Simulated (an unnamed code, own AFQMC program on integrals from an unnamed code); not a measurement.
# C₃H₈AlClO (singlet): quantum Monte Carlo beside coupled cluster, def2-SVP

How near does AFQMC come to the top of the ladder for C₃H₈AlClO (singlet)?

Program: unnamed code, Gaussian basis, and an in-house AFQMC program on its integrals; all values are calculated. Level of theory: def2-SVP, frozen cores. These are calculated values, not measurements.

Plan: CCSD(T) on RHF; PBE (unrestricted); CCSD(T) on RHF; CCSD(T) on RHF; r2SCAN (unrestricted); MP2 on RHF; PBE (unrestricted); PBE0 (unrestricted); r2SCAN (unrestricted); PBE0 (unrestricted); B3LYP (unrestricted); B3LYP (unrestricted); wB97M-V (unrestricted); B2PLYP (unrestricted); wB97M-V (unrestricted); B2PLYP (unrestricted); Phaseless AFQMC, CISD trial on RHF; UHF.

1 further run of the same task is left out (it didn't finish).

## (1) What is computed

The geometry is a PBE0/def2-SVP stationary point (not a proven minimum).

14 atoms, charge 0, spin multiplicity 1.

Atoms are counted from 1 here; the program's logs count them from 0.

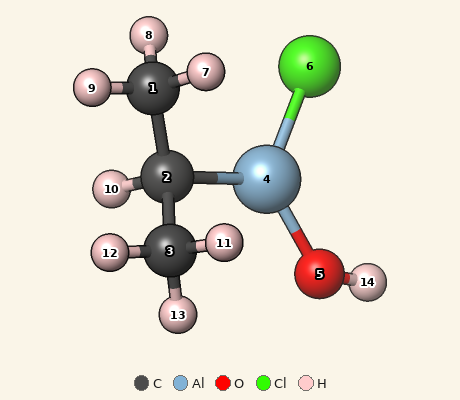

The geometry (carbon dark grey, aluminium light blue, oxygen red, chlorine green, hydrogen pink); atoms are numbered from 1 in the order of the file.

## (2) CCSD(T) on RHF

in.yaml

```yaml
crystal:
  periodic: [false, false, false]
  atoms:
    - {symbol: C, position_ang: [-0.091713, 0.085269, 1.711404]}
    - {symbol: C, position_ang: [-0.117549, -0.445197, 0.276320]}
    - {symbol: C, position_ang: [1.264873, -0.892722, -0.205687]}
    - {symbol: Al, position_ang: [-0.981766, 0.773561, -0.986266]}
    - {symbol: O, position_ang: [-0.559172, 0.736790, -2.630767]}
    - {symbol: Cl, position_ang: [-2.484251, 2.129643, -0.368864]}
    - {symbol: H, position_ang: [0.557561, 0.972052, 1.805037]}
    - {symbol: H, position_ang: [-1.091237, 0.377322, 2.069347]}
    - {symbol: H, position_ang: [0.302511, -0.674317, 2.409450]}
    - {symbol: H, position_ang: [-0.782508, -1.333492, 0.259921]}
    - {symbol: H, position_ang: [1.981432, -0.054387, -0.216840]}
    - {symbol: H, position_ang: [1.687100, -1.665737, 0.460844]}
    - {symbol: H, position_ang: [1.239271, -1.309297, -1.224391]}
    - {symbol: H, position_ang: [-0.937453, 1.271311, -3.330607]}
basis:
  gaussian: {orbitals: def2-SVP}
magnetization: {spin_polarized: false}
correlation: {method: ccsd_t, electrons: outside_noble_gas, hamiltonian_folder: ham}
```

The run is started by

```
> dft run in.yaml --threads 1 --pin off --events-out ev --progress --plain --max-ram 24576MiB --backend cuda --devices 0, --max-vram 18GiB
```

Output:

```text
Functional definition: HF
  name "HF"
  cite "Fock, Z. Phys. 61, 126 (1930) doi:10.1007/BF01340294"
  parent pbe
  exchange = exact_x
  correlation = 0
1304 factors; integrals over basis functions are off by at most 1.6e-3 eV
mean field evaluation 1: about -24331.0747 eV, gradient 4.4e1 eV
mean field evaluation 2: about -24331.0833 eV, gradient 4.4e1 eV
mean field evaluation 4: about -24335.5428 eV, gradient 4.0e0 eV
mean field evaluation 8: about -24335.5948 eV, gradient 2.5e-4 eV
mean field evaluation 16: about -24335.5848 eV, gradient 1.9e-1 eV
mean field -24335.59483006 eV, -894.3166147461 hartree, gradient 2.7e-6 eV, S^2 0.000000; 0 other end points of the search recorded, 0 dependent functions left out
14 core orbitals not correlated: weight in the atoms' cores, before any rotation towards them, 1.000 or more for the frozen orbitals, at most 0.000 for the correlated occupied ones
reference -24335.59483006 eV, -894.3166147461 hartree; 18, 18 occupied and 100, 100 virtual orbitals, 1304 factors
second order -22.13913604 eV of doubles, -0.00000000 eV of singles
cycle   1  -23.19301449 eV  change    -1.1e0 eV  update   9.7e-2
cycle   2  -23.70792301 eV  change   -5.1e-1 eV  update   2.8e-2
cycle   3  -23.82700222 eV  change   -1.2e-1 eV  update   1.5e-2
cycle   4  -23.82721241 eV  change   -2.1e-4 eV  update   3.7e-3
cycle   5  -23.82602057 eV  change    1.2e-3 eV  update   1.5e-3
cycle   6  -23.82604892 eV  change   -2.8e-5 eV  update   4.9e-4
cycle   7  -23.82583344 eV  change    2.2e-4 eV  update   1.6e-4
cycle   8  -23.82581193 eV  change    2.2e-5 eV  update   4.7e-5
cycle   9  -23.82581678 eV  change   -4.9e-6 eV  update   1.5e-5
perturbative correction -0.61498087 eV, -0.0226001301 hartree
Total energy: -24360.03562771 eV, -895.2147974932 hartree
```

Run time: 4.6 s. Hardware: 1 × NVIDIA H100 80GB HBM3 with 1 thread of AMD EPYC 7R13 (Zen 3), shared host; peak host memory 0.78 GiB.

From the report: correlation -24.4408 eV; T1 0.010; largest double amplitude 0.03.

This run also writes the integrals to the folder ham.

## (3) PBE (unrestricted)

Edit in.yaml of step 2 so:

```diff
@@ -19,3 +19,4 @@
   gaussian: {orbitals: def2-SVP}
-magnetization: {spin_polarized: false}
-correlation: {method: ccsd_t, electrons: outside_noble_gas, hamiltonian_folder: ham}
+magnetization: {spin_polarized: true, initial_magnetization: 0}
+hamiltonian: {xc: {name: PBE}}
+output: {orbitals: {seedname: orbitals}}
```

The run is started by

```
> dft run in.yaml --threads 1 --pin off --events-out ev --progress --plain --max-ram 8192MiB --backend cpu
```

Output:

```text
Functional definition: PBE
  name "PBE"
  cite "Perdew, Burke & Ernzerhof, Phys. Rev. Lett. 77, 3865 (1996) doi:10.1103/PhysRevLett.77.3865"
  parent pbe
  parameter kappa = 0.804
  parameter beta = 0.06672455060314922
  exchange = pbe_x(kappa = kappa, mu = beta*pi^2/3)
  correlation = pbe_c(beta = beta)
1469 factors; their error is unknown
mean field evaluation 1: about -24367.7966 eV, gradient 6.3e1 eV
mean field evaluation 2: about -24292.7905 eV, gradient 1.3e2 eV
mean field evaluation 4: about -24385.6224 eV, gradient 1.2e1 eV
mean field evaluation 8: about -24386.2007 eV, gradient 3.6e-1 eV
mean field evaluation 16: about -24386.1297 eV, gradient 3.0e-4 eV
mean field -24386.12970745 eV, -896.1737372363 hartree, gradient 1.7e-5 eV, S^2 0.000000; 0 other end points of the search recorded, 0 dependent functions left out
reference -24386.12974704 eV, -896.1737386914 hartree; 32, 32 occupied and 100, 100 virtual orbitals, 1469 factors
Total energy: -24386.12974704 eV, -896.1737386914 hartree
```

Wall time 6 s (1 thread of AMD EPYC 7R13 (Zen 3), shared host); peak memory 0.73 GiB.

From the report: ⟨S²⟩ of the determinant 0.000 (pure singlet: 0.00).

## (4) CCSD(T) on RHF

Edit in.yaml of step 3 so:

```diff
@@ -18,5 +18,4 @@
 basis:
-  gaussian: {orbitals: def2-SVP}
-magnetization: {spin_polarized: true, initial_magnetization: 0}
-hamiltonian: {xc: {name: PBE}}
-output: {orbitals: {seedname: orbitals}}
+  gaussian: {orbitals: def2-TZVPP}
+magnetization: {spin_polarized: false}
+correlation: {method: ccsd_t, electrons: outside_noble_gas}
```

The run is started by

```
> dft run in.yaml --threads 1 --pin off --events-out ev --progress --plain --max-ram 24576MiB --backend cuda --devices 0, --max-vram 18GiB
```

Output, cut to the lines that bear on the results:

```text
Functional definition: HF
  name "HF"
  cite "Fock, Z. Phys. 61, 126 (1930) doi:10.1007/BF01340294"
  parent pbe
[...]
1882 factors; integrals over basis functions are off by at most 9.6e-4 eV
[...]
mean field -24348.30964248 eV, -894.7838754841 hartree, gradient 5.1e-6 eV, S^2 0.000000; 0 other end points of the search recorded, 0 dependent functions left out
14 core orbitals not correlated: weight in the atoms' cores, before any rotation towards them, 1.000 or more for the frozen orbitals, at most 0.000 for the correlated occupied ones
reference -24348.30964248 eV, -894.7838754841 hartree; 18, 18 occupied and 288, 288 virtual orbitals, 1882 factors
second order -28.15806354 eV of doubles, -0.00000000 eV of singles
cycle   1  -28.92453765 eV  change   -7.7e-1 eV  update   1.0e-1
[...]
cycle   9  -29.65803645 eV  change   -1.4e-5 eV  update   1.9e-5
perturbative correction -1.16041563 eV, -0.0426444878 hartree
Total energy: -24379.12809456 eV, -895.9164327085 hartree
```

Run time: 5.5 s. Hardware: 1 × NVIDIA H100 80GB HBM3 with 1 thread of AMD EPYC 7R13 (Zen 3), shared host; peak host memory 0.85 GiB.

From the report: correlation -30.8185 eV; T1 0.010; largest double amplitude 0.02.

## (5) CCSD(T) on RHF

Edit in.yaml of step 4 so:

```diff
@@ -18,3 +18,3 @@
 basis:
-  gaussian: {orbitals: def2-TZVPP}
+  gaussian: {orbitals: "def2-QZVPP.json"}
 magnetization: {spin_polarized: false}
```

Same command.

Output:

```text
Functional definition: HF
  name "HF"
  cite "Fock, Z. Phys. 61, 126 (1930) doi:10.1007/BF01340294"
  parent pbe
  exchange = exact_x
  correlation = 0
Error: with its integrals the run needs 24.19 GiB of memory, and 24.00 GiB are given
refused for memory
```

Run time: 4.3 s. Hardware: 1 × NVIDIA H100 80GB HBM3 with 1 thread of AMD EPYC 7R13 (Zen 3), shared host; peak host memory 0.74 GiB.

The run was refused for memory; it gives no energy for the table.

## (6) r2SCAN (unrestricted)

Edit in.yaml of step 5 so:

```diff
@@ -18,4 +18,4 @@
 basis:
-  gaussian: {orbitals: "def2-QZVPP.json"}
-magnetization: {spin_polarized: false}
-correlation: {method: ccsd_t, electrons: outside_noble_gas}
+  gaussian: {orbitals: def2-SVP}
+magnetization: {spin_polarized: true, initial_magnetization: 0}
+hamiltonian: {xc: {name: r2SCAN}}
```

The run is started by

```
> dft run in.yaml --threads 1 --pin off --events-out ev --progress --plain --max-ram 8192MiB --backend cpu
```

Output:

```text
Functional definition: r2SCAN
  name "r2SCAN"
  cite "Furness, Kaplan, Ning, Perdew & Sun, J. Phys. Chem. Lett. 11, 8208 (2020) doi:10.1021/acs.jpclett.0c02405"
  cite "Furness, Kaplan, Ning, Perdew & Sun, J. Phys. Chem. Lett. 11, 9248 (2020) doi:10.1021/acs.jpclett.0c03077"
  parent r2scan
  parameter k0 = 0.174
  parameter k1 = 0.065
  parameter a1 = 4.9479
  exchange = r2scan_x(k0 = k0, k1 = k1, a1 = a1)
  correlation = r2scan_c
1469 factors; their error is unknown
mean field evaluation 1: about -24382.4359 eV, gradient 5.8e1 eV
mean field evaluation 2: about -24342.2956 eV, gradient 1.1e2 eV
mean field evaluation 4: about -24397.2720 eV, gradient 7.3e0 eV
mean field evaluation 8: about -24397.5092 eV, gradient 1.9e-1 eV
mean field evaluation 16: about -24397.4368 eV, gradient 2.4e-4 eV
mean field -24397.43676007 eV, -896.5892637559 hartree, gradient 3.5e-5 eV, S^2 0.000000; 0 other end points of the search recorded, 0 dependent functions left out
reference -24397.43677396 eV, -896.5892642666 hartree; 32, 32 occupied and 100, 100 virtual orbitals, 1469 factors
Total energy: -24397.43677396 eV, -896.5892642666 hartree
```

Run time: 12 s. Hardware: 1 thread of AMD EPYC 7R13 (Zen 3), shared host; peak memory 0.73 GiB.

From the report: ⟨S²⟩ of the determinant 0.000 (pure singlet: 0.00).

## (7) MP2 on RHF

Edit in.yaml of step 6 so:

```diff
@@ -18,4 +18,4 @@
 basis:
-  gaussian: {orbitals: def2-SVP}
-magnetization: {spin_polarized: true, initial_magnetization: 0}
-hamiltonian: {xc: {name: r2SCAN}}
+  gaussian: {orbitals: "def2-QZVPP.json"}
+magnetization: {spin_polarized: false}
+correlation: {method: mp2, electrons: outside_noble_gas}
```

The run is started by

```
> dft run in.yaml --threads 1 --pin off --events-out ev --progress --plain --max-ram 24576MiB --backend cuda --devices 0, --max-vram 18GiB
```

Output:

```text
Functional definition: HF
  name "HF"
  cite "Fock, Z. Phys. 61, 126 (1930) doi:10.1007/BF01340294"
  parent pbe
  exchange = exact_x
  correlation = 0
3600 factors; integrals over basis functions are off by at most 8.9e-4 eV
mean field evaluation 1: about -24342.8013 eV, gradient 5.3e1 eV
mean field evaluation 2: about -24342.9280 eV, gradient 5.3e1 eV
mean field evaluation 4: about -24349.0151 eV, gradient 4.8e0 eV
mean field evaluation 8: about -24349.0994 eV, gradient 2.9e-1 eV
mean field evaluation 16: about -24349.1001 eV, gradient 2.1e-6 eV
mean field -24349.10008707 eV, -894.8129237871 hartree, gradient 2.1e-6 eV, S^2 0.000000; 0 other end points of the search recorded, 0 dependent functions left out
14 core orbitals not correlated: weight in the atoms' cores, before any rotation towards them, 1.000 or more for the frozen orbitals, at most 0.000 for the correlated occupied ones
reference -24349.10008707 eV, -894.8129237871 hartree; 18, 18 occupied and 576, 576 virtual orbitals, 3600 factors
second order -30.30236171 eV of doubles, -0.00000000 eV of singles
Total energy: -24379.40244878 eV, -895.9265150402 hartree
```

It took 7 s on 1 × NVIDIA H100 80GB HBM3 with 1 thread of AMD EPYC 7R13 (Zen 3), shared host; peak host memory 1.2 GiB.

## (8) PBE (unrestricted)

Edit in.yaml of step 7 so:

```diff
@@ -18,4 +18,5 @@
 basis:
-  gaussian: {orbitals: "def2-QZVPP.json"}
-magnetization: {spin_polarized: false}
-correlation: {method: mp2, electrons: outside_noble_gas}
+  gaussian: {orbitals: def2-TZVP}
+magnetization: {spin_polarized: true, initial_magnetization: 0}
+hamiltonian: {xc: {name: PBE}}
+output: {orbitals: {seedname: orbitals}}
```

Same command.

Output:

```text
Functional definition: PBE
  name "PBE"
  cite "Perdew, Burke & Ernzerhof, Phys. Rev. Lett. 77, 3865 (1996) doi:10.1103/PhysRevLett.77.3865"
  parent pbe
  parameter kappa = 0.804
  parameter beta = 0.06672455060314922
  exchange = pbe_x(kappa = kappa, mu = beta*pi^2/3)
  correlation = pbe_c(beta = beta)
1558 factors; their error is unknown
mean field evaluation 1: about -24375.5630 eV, gradient 7.5e1 eV
mean field evaluation 2: about -24278.1686 eV, gradient 1.5e2 eV
mean field evaluation 4: about -24397.8618 eV, gradient 1.7e1 eV
mean field evaluation 8: about -24399.0261 eV, gradient 1.4e-1 eV
mean field evaluation 16: about -24398.9851 eV, gradient 6.3e-3 eV
mean field -24398.98505515 eV, -896.6461625507 hartree, gradient 8.5e-6 eV, S^2 0.000000; 0 other end points of the search recorded, 0 dependent functions left out
reference -24398.98510619 eV, -896.6461644265 hartree; 32, 32 occupied and 214, 214 virtual orbitals, 1558 factors
Total energy: -24398.98510619 eV, -896.6461644265 hartree
```

It took 3 s on 1 × NVIDIA H100 80GB HBM3 with 1 thread of AMD EPYC 7R13 (Zen 3), shared host; peak host memory 0.86 GiB.

From the report: ⟨S²⟩ of the determinant 0.000 (pure singlet: 0.00).

## (9) PBE0 (unrestricted)

Edit in.yaml of step 8 so:

```diff
@@ -18,5 +18,5 @@
 basis:
-  gaussian: {orbitals: def2-TZVP}
+  gaussian: {orbitals: def2-SVP}
 magnetization: {spin_polarized: true, initial_magnetization: 0}
-hamiltonian: {xc: {name: PBE}}
+hamiltonian: {xc: {name: PBE0}}
 output: {orbitals: {seedname: orbitals}}
```

The run is started by

```
> dft run in.yaml --threads 1 --pin off --events-out ev --progress --plain --max-ram 8192MiB --backend cpu
```

Output:

```text
Functional definition: PBE0
  name "PBE0"
  cite "Adamo & Barone, J. Chem. Phys. 110, 6158 (1999) doi:10.1063/1.478522"
  cite "Perdew, Burke & Ernzerhof, Phys. Rev. Lett. 77, 3865 (1996) doi:10.1103/PhysRevLett.77.3865"
  parent pbe
  parameter a = 0.25
  parameter kappa = 0.804
  parameter beta = 0.06672455060314922
  exchange = (1 - a)*pbe_x(kappa = kappa, mu = beta*pi^2/3) + a*exact_x
  correlation = pbe_c(beta = beta)
1304 factors; integrals over basis functions are off by at most 1.6e-3 eV
mean field evaluation 1: about -24376.8787 eV, gradient 5.1e1 eV
mean field evaluation 2: about -24361.8736 eV, gradient 7.8e1 eV
mean field evaluation 4: about -24388.3082 eV, gradient 3.6e0 eV
mean field evaluation 8: about -24388.6330 eV, gradient 3.5e-1 eV
mean field evaluation 16: about -24388.6337 eV, gradient 3.4e-5 eV
mean field -24388.63366298 eV, -896.2657559050 hartree, gradient 3.4e-5 eV, S^2 0.000000; 0 other end points of the search recorded, 0 dependent functions left out
reference -24388.63369343 eV, -896.2657570241 hartree; 32, 32 occupied and 100, 100 virtual orbitals, 1304 factors
Total energy: -24388.63369343 eV, -896.2657570241 hartree
```

It took 8.5 s on 1 thread of AMD EPYC 7R13 (Zen 3), shared host; peak memory 0.73 GiB.

From the report: ⟨S²⟩ of the determinant 0.000 (pure singlet: 0.00).

## (10) r2SCAN (unrestricted)

Edit in.yaml of step 9 so:

```diff
@@ -18,5 +18,4 @@
 basis:
-  gaussian: {orbitals: def2-SVP}
+  gaussian: {orbitals: def2-TZVP}
 magnetization: {spin_polarized: true, initial_magnetization: 0}
-hamiltonian: {xc: {name: PBE0}}
-output: {orbitals: {seedname: orbitals}}
+hamiltonian: {xc: {name: r2SCAN}}
```

The run is started by

```
> dft run in.yaml --threads 1 --pin off --events-out ev --progress --plain --max-ram 24576MiB --backend cuda --devices 0, --max-vram 18GiB
```

Output:

```text
Functional definition: r2SCAN
  name "r2SCAN"
  cite "Furness, Kaplan, Ning, Perdew & Sun, J. Phys. Chem. Lett. 11, 8208 (2020) doi:10.1021/acs.jpclett.0c02405"
  cite "Furness, Kaplan, Ning, Perdew & Sun, J. Phys. Chem. Lett. 11, 9248 (2020) doi:10.1021/acs.jpclett.0c03077"
  parent r2scan
  parameter k0 = 0.174
  parameter k1 = 0.065
  parameter a1 = 4.9479
  exchange = r2scan_x(k0 = k0, k1 = k1, a1 = a1)
  correlation = r2scan_c
1558 factors; their error is unknown
mean field evaluation 1: about -24390.7669 eV, gradient 6.8e1 eV
mean field evaluation 2: about -24338.2200 eV, gradient 1.2e2 eV
mean field evaluation 4: about -24409.7868 eV, gradient 1.0e1 eV
mean field evaluation 8: about -24410.2082 eV, gradient 3.3e-1 eV
mean field evaluation 16: about -24410.1683 eV, gradient 6.0e-3 eV
mean field -24410.16825469 eV, -897.0571375535 hartree, gradient 5.7e-5 eV, S^2 0.000000; 0 other end points of the search recorded, 0 dependent functions left out
reference -24410.16827131 eV, -897.0571381644 hartree; 32, 32 occupied and 214, 214 virtual orbitals, 1558 factors
Total energy: -24410.16827131 eV, -897.0571381644 hartree
```

Wall time 4.5 s (1 × NVIDIA H100 80GB HBM3 with 1 thread of AMD EPYC 7R13 (Zen 3), shared host); peak host memory 0.93 GiB.

From the report: ⟨S²⟩ of the determinant 0.000 (pure singlet: 0.00).

## (11) PBE0 (unrestricted)

Edit in.yaml of step 10 so:

```diff
@@ -20,2 +20,3 @@
 magnetization: {spin_polarized: true, initial_magnetization: 0}
-hamiltonian: {xc: {name: r2SCAN}}
+hamiltonian: {xc: {name: PBE0}}
+output: {orbitals: {seedname: orbitals}}
```

Launched as before.

Output:

```text
Functional definition: PBE0
  name "PBE0"
  cite "Adamo & Barone, J. Chem. Phys. 110, 6158 (1999) doi:10.1063/1.478522"
  cite "Perdew, Burke & Ernzerhof, Phys. Rev. Lett. 77, 3865 (1996) doi:10.1103/PhysRevLett.77.3865"
  parent pbe
  parameter a = 0.25
  parameter kappa = 0.804
  parameter beta = 0.06672455060314922
  exchange = (1 - a)*pbe_x(kappa = kappa, mu = beta*pi^2/3) + a*exact_x
  correlation = pbe_c(beta = beta)
1590 factors; their error is unknown
mean field evaluation 1: about -24386.4228 eV, gradient 6.0e1 eV
mean field evaluation 2: about -24365.3718 eV, gradient 9.1e1 eV
mean field evaluation 4: about -24401.1189 eV, gradient 5.3e0 eV
mean field evaluation 8: about -24401.2296 eV, gradient 9.5e-2 eV
mean field evaluation 16: about -24401.2662 eV, gradient 1.2e-4 eV
mean field -24401.26620458 eV, -896.7299932459 hartree, gradient 3.2e-5 eV, S^2 0.000000; 0 other end points of the search recorded, 0 dependent functions left out
reference -24401.26624175 eV, -896.7299946119 hartree; 32, 32 occupied and 214, 214 virtual orbitals, 1590 factors
Total energy: -24401.26624175 eV, -896.7299946119 hartree
```

Run time: 3.5 s. Hardware: 1 × NVIDIA H100 80GB HBM3 with 1 thread of AMD EPYC 7R13 (Zen 3), shared host; peak host memory 0.86 GiB.

From the report: ⟨S²⟩ of the determinant 0.000 (pure singlet: 0.00).

## (12) B3LYP (unrestricted)

Edit in.yaml of step 11 so:

```diff
@@ -18,5 +18,4 @@
 basis:
-  gaussian: {orbitals: def2-TZVP}
+  gaussian: {orbitals: def2-SVP}
 magnetization: {spin_polarized: true, initial_magnetization: 0}
-hamiltonian: {xc: {name: PBE0}}
-output: {orbitals: {seedname: orbitals}}
+hamiltonian: {xc: {name: B3LYP}}
```

The run is started by

```
> dft run in.yaml --threads 1 --pin off --events-out ev --progress --plain --max-ram 8192MiB --backend cpu
```

Output, cut to the lines that bear on the results:

```text
Functional definition: B3LYP
  name "B3LYP"
  cite "Stephens, Devlin, Chabalowski & Frisch, J. Phys. Chem. 98, 11623 (1994) doi:10.1021/j100096a001"
  cite "Becke, Phys. Rev. A 38, 3098 (1988) doi:10.1103/PhysRevA.38.3098"
  cite "Lee, Yang & Parr, Phys. Rev. B 37, 785 (1988) doi:10.1103/PhysRevB.37.785"
  cite "Vosko, Wilk & Nusair, Can. J. Phys. 58, 1200 (1980) doi:10.1139/p80-159"
[...]
1304 factors; integrals over basis functions are off by at most 1.6e-3 eV
[...]
mean field -24402.96982194 eV, -896.7926000292 hartree, gradient 3.5e-5 eV, S^2 0.000000; 0 other end points of the search recorded, 0 dependent functions left out
reference -24402.97008782 eV, -896.7926098001 hartree; 32, 32 occupied and 100, 100 virtual orbitals, 1304 factors
Total energy: -24402.97008782 eV, -896.7926098001 hartree
```

Wall time 7.5 s (1 thread of AMD EPYC 7R13 (Zen 3), shared host); peak memory 0.73 GiB.

From the report: ⟨S²⟩ of the determinant 0.000 (pure singlet: 0.00).

## (13) B3LYP (unrestricted)

Edit in.yaml of step 12 so:

```diff
@@ -18,3 +18,3 @@
 basis:
-  gaussian: {orbitals: def2-SVP}
+  gaussian: {orbitals: def2-TZVP}
 magnetization: {spin_polarized: true, initial_magnetization: 0}
```

The run is started by

```
> dft run in.yaml --threads 1 --pin off --events-out ev --progress --plain --max-ram 24576MiB --backend cuda --devices 0, --max-vram 18GiB
```

Output, cut to the lines that bear on the results:

```text
Functional definition: B3LYP
  name "B3LYP"
  cite "Stephens, Devlin, Chabalowski & Frisch, J. Phys. Chem. 98, 11623 (1994) doi:10.1021/j100096a001"
  cite "Becke, Phys. Rev. A 38, 3098 (1988) doi:10.1103/PhysRevA.38.3098"
  cite "Lee, Yang & Parr, Phys. Rev. B 37, 785 (1988) doi:10.1103/PhysRevB.37.785"
  cite "Vosko, Wilk & Nusair, Can. J. Phys. 58, 1200 (1980) doi:10.1139/p80-159"
[...]
1565 factors; their error is unknown
[...]
mean field -24415.94993786 eV, -897.2696104910 hartree, gradient 8.3e-6 eV, S^2 0.000000; 0 other end points of the search recorded, 0 dependent functions left out
reference -24415.95025973 eV, -897.2696223198 hartree; 32, 32 occupied and 214, 214 virtual orbitals, 1565 factors
Total energy: -24415.95025973 eV, -897.2696223198 hartree
```

It took 2.8 s on 1 × NVIDIA H100 80GB HBM3 with 1 thread of AMD EPYC 7R13 (Zen 3), shared host; peak host memory 0.86 GiB.

From the report: ⟨S²⟩ of the determinant 0.000 (pure singlet: 0.00).

(Continued in part 2 of 2.)
